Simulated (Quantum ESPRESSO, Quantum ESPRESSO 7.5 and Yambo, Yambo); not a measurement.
## Quasiparticle gap of CdS (Greenockite) in Yambo

Wanted: ground state, empty states, screening and self-energy for CdS (Greenockite).

Program: Quantum ESPRESSO 7.5 and Yambo 5.3.0. Level of theory: PBE and many-body steps on it, plane waves. Results are calculated unless marked as measured.

**The experiments to reproduce.**

- Gap 2.44 eV: direct optical gap from Tauc plot of (alpha h nu)^2; UV-Vis diffuse reflectance, Tauc plot; powder (hydrothermally grown snowflake-like CdS powder, without cocatalyst) (“Electric double layer-mediated polarization field for optimizing photogenerated carrier dynamics and thermodynamics”, 2023, pmc:10275871).

- Gap 2.5809 ± 0.0002 eV: A gap, Gamma7c-Gamma9v, natural isotopic composition; exciton reflectance; bulk crystal (natural CdS) (quoted in “Isotope dependence of band-gap energy”, 2008, arxiv:0807.2152).

- Gap 2.5963 ± 0.0002 eV: B gap, Gamma7c-Gamma7v, natural isotopic composition; exciton reflectance; bulk crystal (natural CdS) (quoted in “Isotope dependence of band-gap energy”, 2008, arxiv:0807.2152).

## 1. Set-up

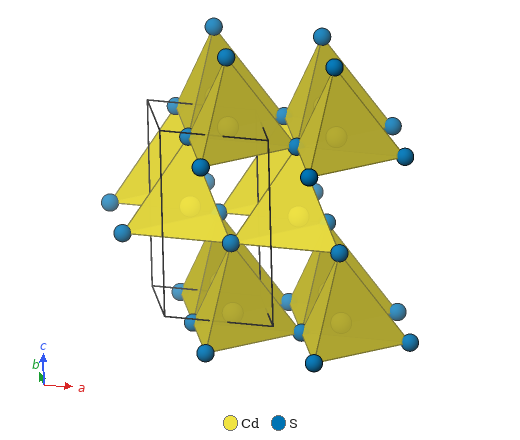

Start, viewed slightly off an axis; cadmium yellow, sulfur blue. 2×2×1 cells are drawn. Some periodic images of atoms are drawn too.

The cell and positions come from the Crystallography Open Database and are kept as given unless a step says otherwise.

## 2. Ground state

This step: Quantum ESPRESSO 7.5; DFT, PBE, plane waves, norm-conserving pseudopotentials.

The ground-state density comes first.

pw.in

```
&control
  calculation = 'scf'
  prefix = 'x'
  outdir = 'o'
  pseudo_dir = 'pseudo'
/
&system
  ibrav = 0
  nat = 4
  ntyp = 2
  ecutwfc = 94.0
  nbnd = 32
  force_symmorphic = .true.
/
&electrons
  conv_thr = 1e-10
  electron_maxstep = 80
  mixing_beta = 0.5
/
ATOMIC_SPECIES
  Cd 112.41 Cd.upf
  S 32.06 S.upf
CELL_PARAMETERS angstrom
  4.1370000000 -0.0000000000 0.0000000000
  -2.0685000000 3.5827470955 0.0000000000
  0.0000000000 0.0000000000 6.7144000000
ATOMIC_POSITIONS crystal
  Cd 0.6666666667 0.3333333333 0.0000000000
  Cd 0.3333333333 0.6666666667 0.5000000000
  S 0.6666666667 0.3333333333 0.3750000000
  S 0.3333333333 0.6666666667 0.8750000000
K_POINTS automatic
  6 6 4 0 0 0
```

Run with:

```
OMP_NUM_THREADS=1 mpirun -n 8 pw.x -nk 8 -in pw.in > pw.out
```

The program printed:

```text
Program PWSCF v.7.5 starts

     This program is part of the open-source Quantum ESPRESSO suite
     for quantum simulation of materials; please cite
         "P. Giannozzi et al., J. Phys.:Condens. Matter 21 395502 (2009);
         "P. Giannozzi et al., J. Phys.:Condens. Matter 29 465901 (2017);
         "P. Giannozzi et al., J. Chem. Phys. 152 154105 (2020);
     in publications or presentations arising from this work. More details at
     Message from routine setup:
     using ibrav=0 with symmetry is DISCOURAGED, use correct ibrav instead

     G-vector sticks info

     bravais-lattice index     =            0
     lattice parameter (alat)  =       7.8178  a.u.
     unit-cell volume          =     671.5920 (a.u.)^3
     number of atoms/cell      =            4
     number of atomic types    =            2
     number of electrons       =        52.00
     number of Kohn-Sham states=           32
     kinetic-energy cutoff     =      94.0000  Ry
     charge density cutoff     =     376.0000  Ry
     scf convergence threshold =      1.0E-10
     mixing beta               =       0.5000
     number of iterations used =            8  plain     mixing
     Exchange-correlation= PBE
                           (   1   4   3   4   0   0   0)

     celldm(1)=   7.817797  celldm(2)=   0.000000  celldm(3)=   0.000000
     celldm(4)=   0.000000  celldm(5)=   0.000000  celldm(6)=   0.000000

     crystal axes: (cart. coord. in units of alat)
               a(1) = (   1.000000  -0.000000   0.000000 )
               a(2) = (  -0.500000   0.866025   0.000000 )
               a(3) = (   0.000000   0.000000   1.623012 )

     reciprocal axes: (cart. coord. in units 2 pi/alat)
               b(1) = (  1.000000  0.577350 -0.000000 )
               b(2) = (  0.000000  1.154701 -0.000000 )
               b(3) = ( -0.000000 -0.000000  0.616138 )
     Pseudo is Norm-conserving + core correction, Zval = 20.0
     Generated using ONCVPSP code by D. R. Hamann
     Using radial grid of 1368 points,  6 beta functions with:
     Pseudo is Norm-conserving + core correction, Zval =  6.0
     Generated using ONCVPSP code by D. R. Hamann
     Using radial grid of 1146 points,  6 beta functions with:
     Cd               20.00   112.41000     Cd( 1.00)
     S                 6.00    32.06000     S ( 1.00)

      6 Sym. Ops. (no inversion) found

   Cartesian axes

     site n.     atom                  positions (alat units)
         1        Cd     tau(   1) = (   0.5000000   0.2886751   0.0000000  )
         2        Cd     tau(   2) = (  -0.0000000   0.5773503   0.8115059  )
         3        S      tau(   3) = (   0.5000000   0.2886751   0.6086294  )
         4        S      tau(   4) = (  -0.0000000   0.5773503   1.4201354  )

     number of k points=    24
                       cart. coord. in units 2pi/alat
        k(    1) = (   0.0000000   0.0000000   0.0000000), wk =   0.0138889
        k(    2) = (   0.0000000   0.0000000   0.1540346), wk =   0.0277778
        k(    3) = (   0.0000000   0.0000000  -0.3080692), wk =   0.0138889
        k(    4) = (   0.0000000   0.1924501   0.0000000), wk =   0.0833333
        k(    5) = (   0.0000000   0.1924501   0.1540346), wk =   0.0833333
        k(    6) = (   0.0000000   0.1924501  -0.3080692), wk =   0.0833333
        k(    7) = (   0.0000000   0.3849002   0.0000000), wk =   0.0833333
        k(    8) = (   0.0000000   0.3849002   0.1540346), wk =   0.0833333
        k(    9) = (   0.0000000   0.3849002  -0.3080692), wk =   0.0833333
        k(   10) = (   0.0000000  -0.5773503   0.0000000), wk =   0.0416667
     [... 12 further rows ...]
        k(   23) = (   0.0000000  -0.3849002   0.1540346), wk =   0.0833333
        k(   24) = (  -0.1666667  -0.4811252   0.1540346), wk =   0.1666667

     Dense  grid:    82519 G-vectors     FFT dimensions: (  50,  50,  80)

     Initial potential from superposition of free atoms

     starting charge      51.9994, renormalised to      52.0000
     Starting wfcs are   28 randomized atomic wfcs +    4 random wfcs

     per-process dynamical memory:    69.3 Mb

     Self-consistent Calculation

     iteration #  1     ecut=    94.00 Ry     beta= 0.50

     Threshold (ethr) on eigenvalues was too large:
     Diagonalizing with lowered threshold

     total energy              =    -745.60171768 Ry
     estimated scf accuracy    <       0.24754499 Ry

     iteration #  2     ecut=    94.00 Ry     beta= 0.50

     total energy              =    -745.66523893 Ry
     estimated scf accuracy    <       0.02233529 Ry

     iteration #  3     ecut=    94.00 Ry     beta= 0.50

     total energy              =    -745.66853675 Ry
     estimated scf accuracy    <       0.00230240 Ry

     iteration #  4     ecut=    94.00 Ry     beta= 0.50

     total energy              =    -745.66868124 Ry
     estimated scf accuracy    <       0.00011106 Ry

     iteration #  5     ecut=    94.00 Ry     beta= 0.50

     total energy              =    -745.66869384 Ry
     estimated scf accuracy    <       0.00000444 Ry

     iteration #  6     ecut=    94.00 Ry     beta= 0.50

     total energy              =    -745.66869502 Ry
     estimated scf accuracy    <       0.00000055 Ry

     iteration #  7     ecut=    94.00 Ry     beta= 0.50

     total energy              =    -745.66869510 Ry
     estimated scf accuracy    <       0.00000006 Ry

     iteration #  8     ecut=    94.00 Ry     beta= 0.50

     total energy              =    -745.66869512 Ry
     estimated scf accuracy    <       0.00000006 Ry

     iteration #  9     ecut=    94.00 Ry     beta= 0.50

     total energy              =    -745.66869513 Ry
     estimated scf accuracy    <          1.4E-10 Ry

     iteration # 10     ecut=    94.00 Ry     beta= 0.50

     total energy              =    -745.66869513 Ry
     estimated scf accuracy    <          2.6E-10 Ry

     iteration # 11     ecut=    94.00 Ry     beta= 0.50

     total energy              =    -745.66869513 Ry
     estimated scf accuracy    <          1.0E-10 Ry

     iteration # 12     ecut=    94.00 Ry     beta= 0.50

     End of self-consistent calculation

          k = 0.0000 0.0000 0.0000 ( 10251 PWs)   bands (ev):

   -94.4090 -94.4089 -55.4734 -55.4734 -55.4732 -55.4732 -55.4732 -55.4726
    -5.4127  -4.9769  -0.7634  -0.7406  -0.7406  -0.6528  -0.6528  -0.3321
    -0.3321  -0.2402  -0.2402   0.1021   2.5541   6.1680   6.1680   6.8934
     6.9368   6.9368   8.1553   9.7404  13.3999  13.3999  13.7307  14.5084

          k = 0.0000 0.0000 0.1540 ( 10281 PWs)   bands (ev):

   -94.4090 -94.4089 -55.4734 -55.4734 -55.4732 -55.4732 -55.4732 -55.4727
    -5.3474  -5.0382  -0.7313  -0.7313  -0.7175  -0.6693  -0.6693  -0.3157
    -0.3157  -0.2506  -0.2506  -0.1730   3.1745   5.8990   6.2741   6.2741
     6.8170   6.8170   9.0411   9.8150  13.2483  13.4694  13.4694  14.0380

          k = 0.0000 0.0000-0.3081 ( 10360 PWs)   bands (ev):

   -94.4090 -94.4090 -55.4734 -55.4734 -55.4734 -55.4734 -55.4729 -55.4729
    -5.1908  -5.1908  -0.7038  -0.7038  -0.7038  -0.7038  -0.5359  -0.5359
    -0.2802  -0.2802  -0.2802  -0.2802   4.4695   4.4695   6.5387   6.5387
     6.5387   6.5387   9.7996   9.7996  13.1264  13.1265  13.7494  13.7494

          k = 0.0000 0.1925 0.0000 ( 10299 PWs)   bands (ev):

     [... further k-points ...]

     highest occupied, lowest unoccupied level (ev):     6.9368    8.1553

!    total energy              =    -745.66869513 Ry
     estimated scf accuracy    <          4.7E-12 Ry

     The total energy is the sum of the following terms:
     one-electron contribution =    -500.43563064 Ry
     hartree contribution      =     261.33160663 Ry
     xc contribution           =    -109.69435103 Ry
     ewald contribution        =    -396.87032009 Ry

     convergence has been achieved in  12 iterations

     XML data file, charge density, pseudopotentials, collected wavefunctions

=------------------------------------------------------------------------------=
   JOB DONE.
=------------------------------------------------------------------------------=
```

It took 33 s on 8 MPI ranks of Arm Neoverse V2, shared host; peak memory 1 GiB; 4 min of CPU time.

Numbers from this step:

| Property | Result |
| --- | --- |
| total energy | -10145.3394 eV |
| gap | 1.219 eV |
| k of the valence top | 0, 0, 0 |
| k of the conduction bottom | 0, 0, 0 |
| least direct gap | 1.219 eV |

The gap is direct, at Γ.

## 3. Bands along the symmetry lines

Levels along a band path, at the cheap level, show where the edges lie and whether the meshes to come will hold them.

pw.in

```
&control
  calculation = 'bands'
  prefix = 'x'
  outdir = 'o'
  pseudo_dir = 'pseudo'
/
&system
  ibrav = 0
  nat = 4
  ntyp = 2
  ecutwfc = 94.0
  nbnd = 32
  force_symmorphic = .true.
/
&electrons
  conv_thr = 1e-9
  electron_maxstep = 80
  diago_full_acc = .true.
  diago_thr_init = 5e-6
/
ATOMIC_SPECIES
  Cd 112.41 Cd.upf
  S 32.06 S.upf
CELL_PARAMETERS angstrom
  4.1370000000 -0.0000000000 0.0000000000
  -2.0685000000 3.5827470955 0.0000000000
  0.0000000000 0.0000000000 6.7144000000
ATOMIC_POSITIONS crystal
  Cd 0.6666666667 0.3333333333 0.0000000000
  Cd 0.3333333333 0.6666666667 0.5000000000
  S 0.6666666667 0.3333333333 0.3750000000
  S 0.3333333333 0.6666666667 0.8750000000
K_POINTS crystal
  75
  0.00000000 0.00000000 0.00000000 1
  0.06250000 0.00000000 0.00000000 1
  0.12500000 0.00000000 0.00000000 1
  0.18750000 0.00000000 0.00000000 1
  0.25000000 0.00000000 0.00000000 1
  0.31250000 0.00000000 0.00000000 1
  0.37500000 0.00000000 0.00000000 1
  0.43750000 0.00000000 0.00000000 1
  0.50000000 0.00000000 0.00000000 1
  0.47916667 0.04166667 0.00000000 1
  0.45833333 0.08333333 0.00000000 1
  0.43750000 0.12500000 0.00000000 1
  0.41666666 0.16666666 0.00000000 1
  0.39583333 0.20833333 0.00000000 1
  0.37500000 0.25000000 0.00000000 1
  0.35416666 0.29166666 0.00000000 1
  0.33333333 0.33333333 0.00000000 1
  0.29166666 0.29166666 0.00000000 1
  0.25000000 0.25000000 0.00000000 1
  0.20833333 0.20833333 0.00000000 1
  0.16666666 0.16666666 0.00000000 1
  0.12500000 0.12500000 0.00000000 1
  0.08333333 0.08333333 0.00000000 1
  0.04166667 0.04166667 0.00000000 1
  0.00000000 0.00000000 0.00000000 1
  0.00000000 0.00000000 0.06250000 1
  0.00000000 0.00000000 0.12500000 1
  0.00000000 0.00000000 0.18750000 1
  0.00000000 0.00000000 0.25000000 1
  0.00000000 0.00000000 0.31250000 1
  0.00000000 0.00000000 0.37500000 1
  0.00000000 0.00000000 0.43750000 1
  0.00000000 0.00000000 0.50000000 1
  0.06250000 0.00000000 0.50000000 1
  0.12500000 0.00000000 0.50000000 1
  0.18750000 0.00000000 0.50000000 1
  0.25000000 0.00000000 0.50000000 1
  0.31250000 0.00000000 0.50000000 1
  0.37500000 0.00000000 0.50000000 1
  0.43750000 0.00000000 0.50000000 1
  0.50000000 0.00000000 0.50000000 1
  0.47916667 0.04166667 0.50000000 1
  0.45833333 0.08333333 0.50000000 1
  0.43750000 0.12500000 0.50000000 1
  0.41666666 0.16666666 0.50000000 1
  0.39583333 0.20833333 0.50000000 1
  0.37500000 0.25000000 0.50000000 1
  0.35416666 0.29166666 0.50000000 1
  0.33333333 0.33333333 0.50000000 1
  0.29166666 0.29166666 0.50000000 1
  0.25000000 0.25000000 0.50000000 1
  0.20833333 0.20833333 0.50000000 1
  0.16666666 0.16666666 0.50000000 1
  0.12500000 0.12500000 0.50000000 1
  0.08333333 0.08333333 0.50000000 1
  0.04166667 0.04166667 0.50000000 1
  0.00000000 0.00000000 0.50000000 1
  0.50000000 0.00000000 0.50000000 1
  0.50000000 0.00000000 0.43750000 1
  0.50000000 0.00000000 0.37500000 1
  0.50000000 0.00000000 0.31250000 1
  0.50000000 0.00000000 0.25000000 1
  0.50000000 0.00000000 0.18750000 1
  0.50000000 0.00000000 0.12500000 1
  0.50000000 0.00000000 0.06250000 1
  0.50000000 0.00000000 0.00000000 1
  0.33333333 0.33333333 0.50000000 1
  0.33333333 0.33333333 0.43750000 1
  0.33333333 0.33333333 0.37500000 1
  0.33333333 0.33333333 0.31250000 1
  0.33333333 0.33333333 0.25000000 1
  0.33333333 0.33333333 0.18750000 1
  0.33333333 0.33333333 0.12500000 1
  0.33333333 0.33333333 0.06250000 1
  0.33333333 0.33333333 0.00000000 1
```

The program printed:

```text
[banner, memory and clock lines left out]
Program PWSCF v.7.5 starts

     Atomic positions and unit cell read from directory:
     o/x.save/

     Message from routine setup:
     using ibrav=0 with symmetry is DISCOURAGED, use correct ibrav instead

     G-vector sticks info

     bravais-lattice index     =            0
     lattice parameter (alat)  =       7.8178  a.u.
     unit-cell volume          =     671.5920 (a.u.)^3
     number of atoms/cell      =            4
     number of atomic types    =            2
     number of electrons       =        52.00
     number of Kohn-Sham states=           32
     kinetic-energy cutoff     =      94.0000  Ry
     charge density cutoff     =     376.0000  Ry
     Exchange-correlation= PBE
                           (   1   4   3   4   0   0   0)

     celldm(1)=   7.817797  celldm(2)=   0.000000  celldm(3)=   0.000000
     celldm(4)=   0.000000  celldm(5)=   0.000000  celldm(6)=   0.000000

     crystal axes: (cart. coord. in units of alat)
               a(1) = (   1.000000  -0.000000   0.000000 )
               a(2) = (  -0.500000   0.866025   0.000000 )
               a(3) = (   0.000000   0.000000   1.623012 )

     reciprocal axes: (cart. coord. in units 2 pi/alat)
               b(1) = (  1.000000  0.577350 -0.000000 )
               b(2) = (  0.000000  1.154701 -0.000000 )
               b(3) = ( -0.000000 -0.000000  0.616138 )
     Pseudo is Norm-conserving + core correction, Zval = 20.0
     Generated using ONCVPSP code by D. R. Hamann
     Using radial grid of 1368 points,  6 beta functions with:
     Pseudo is Norm-conserving + core correction, Zval =  6.0
     Generated using ONCVPSP code by D. R. Hamann
     Using radial grid of 1146 points,  6 beta functions with:
     Cd               20.00   112.41000     Cd( 1.00)
     S                 6.00    32.06000     S ( 1.00)

      6 Sym. Ops. (no inversion) found

   Cartesian axes

     site n.     atom                  positions (alat units)
         1        Cd     tau(   1) = (   0.5000000   0.2886751   0.0000000  )
         2        Cd     tau(   2) = (  -0.0000000   0.5773503   0.8115059  )
         3        S      tau(   3) = (   0.5000000   0.2886751   0.6086294  )
         4        S      tau(   4) = (  -0.0000000   0.5773503   1.4201354  )

     number of k points=    75
                       cart. coord. in units 2pi/alat
        k(    1) = (   0.0000000   0.0000000   0.0000000), wk =   0.0266667
        k(    2) = (   0.0625000   0.0360844   0.0000000), wk =   0.0266667
        k(    3) = (   0.1250000   0.0721688   0.0000000), wk =   0.0266667
[...]
[... 63 further rows ...]
        k(   74) = (   0.3333333   0.5773503   0.0385087), wk =   0.0266667
        k(   75) = (   0.3333333   0.5773503   0.0000000), wk =   0.0266667

     Dense  grid:    82519 G-vectors     FFT dimensions: (  50,  50,  80)

     The potential is recalculated from file :
     o/x.save/charge-density

     Starting wfcs are   28 randomized atomic wfcs +    4 random wfcs

     Band Structure Calculation

     End of band structure calculation

          k = 0.0000 0.0000 0.0000 ( 10251 PWs)   bands (ev):

   -94.4090 -94.4090 -55.4734 -55.4734 -55.4733 -55.4733 -55.4732 -55.4726
    -5.4127  -4.9769  -0.7634  -0.7406  -0.7406  -0.6528  -0.6528  -0.3321
    -0.3321  -0.2403  -0.2403   0.1021   2.5541   6.1680   6.1680   6.8934
[...]
k = 0.0625 0.0361 0.0000 ( 10277 PWs)   bands (ev):

[...]
k = 0.1250 0.0722 0.0000 ( 10279 PWs)   bands (ev):

[...]
k = 0.3333 0.5774 0.0385 ( 10365 PWs)   bands (ev):

[...]
k = 0.3333 0.5774 0.0000 ( 10374 PWs)   bands (ev):

[...]
-0.3134  -0.2552   0.2380   0.2380   3.2662   3.2662   3.8492   5.0814
     5.0814   5.3223  11.5747  12.0445  12.0445  14.0947  14.3653  14.3653

     XML data file, pseudopotentials, collected wavefunctions
```

Wall time 27 s (8 MPI ranks); peak memory 0.81 GiB; 3.2 min of CPU time.

This step gave:

* gap: 1.219 eV
* k of the valence top: 0, 0, 0
* k of the conduction bottom: 0, 0, 0
* least direct gap: 1.219 eV

The gap is 1.219 eV, as in the run before at this level.

The electronic bands at the labelled points (eV, zero at the top of the highest filled band):

```
    point  band 23  band 24  band 25  band 26  band 27  band 28  band 29  band 30
        Γ    -0.77    -0.04     0.00     0.00     1.22     2.80     6.46     6.46
        M    -2.65    -1.88    -1.30    -0.74     3.73     3.89     5.11     6.41
        K    -3.09    -1.86    -1.86    -1.61     4.64     5.11     5.11     7.16
        Γ    -0.77    -0.04     0.00     0.00     1.22     2.80     6.46     6.46
        A    -0.40    -0.40    -0.40    -0.40     2.86     2.86     6.19     6.19
        L    -1.34    -1.34    -1.33    -1.33     3.49     3.49     5.39     5.39
        H    -2.41    -2.41    -1.12    -1.12     4.41     4.41     6.10     6.10
        A    -0.40    -0.40    -0.40    -0.40     2.86     2.86     6.19     6.19
jump to L    -1.34    -1.34    -1.33    -1.33     3.49     3.49     5.39     5.39
        M    -2.65    -1.88    -1.30    -0.74     3.73     3.89     5.11     6.41
jump to H    -2.41    -2.41    -1.12    -1.12     4.41     4.41     6.10     6.10
        K    -3.09    -1.86    -1.86    -1.61     4.64     5.11     5.11     7.16
```

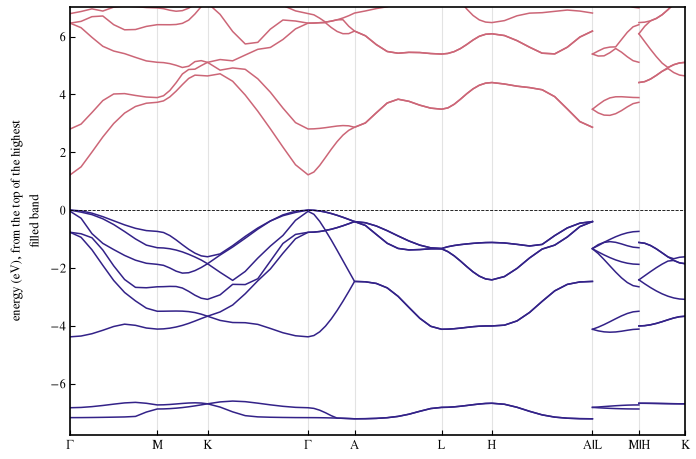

Electronic bands along the path; lines of filled and empty bands in two colours.

[end of part 1 of 3]

[Paths, hosts, dates, memory and timing lines, banners, echoed tables and standing remarks are left out of the program output.]

[Logs are printed without paths, hosts, clocks, repeated set-up lines and the standing remarks that a program may print on its own settings, such as how far it seeks lower states.]

[Runs of the session that timed out or met a known fault of the program may be left out.]

[Hosts, paths, dates, database ids (printed as entryN), source tags and the programs' standing remarks are cut or masked in the printed files.]
